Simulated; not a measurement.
# The band structure of CuCl

CuCl, trigonal, space group R3m (No. 160); a = 3.712 Å and c = 9.526 Å. The bands below were taken from an r²SCAN calculation by the program (a plane-wave cutoff of 500 eV and 9 × 9 × 9 k-points). Dots are the computed points. Zero is the top of the valence band.

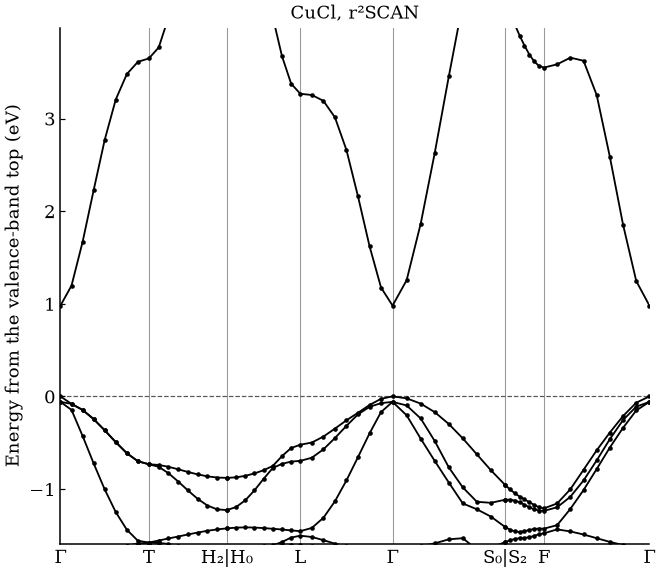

**Where on the path does the valence band peak?** At Γ.

**Where does the lowest empty state lie?** At Γ.

**Is the gap on this path direct, and how large is it?** Direct, 0.98 eV.

CuCl normally takes another structure (F4̄3m).

The run (SCF, dense-mesh levels and bands, from a saved state, r2SCAN, CuCl, 2 atoms, k-mesh 9×9×9, cutoff 500 eV, dense mesh 12×12×12) took 8.9 s on 4 threads of Arm Neoverse V1, shared host. The earlier runs whose files it reads are not counted.
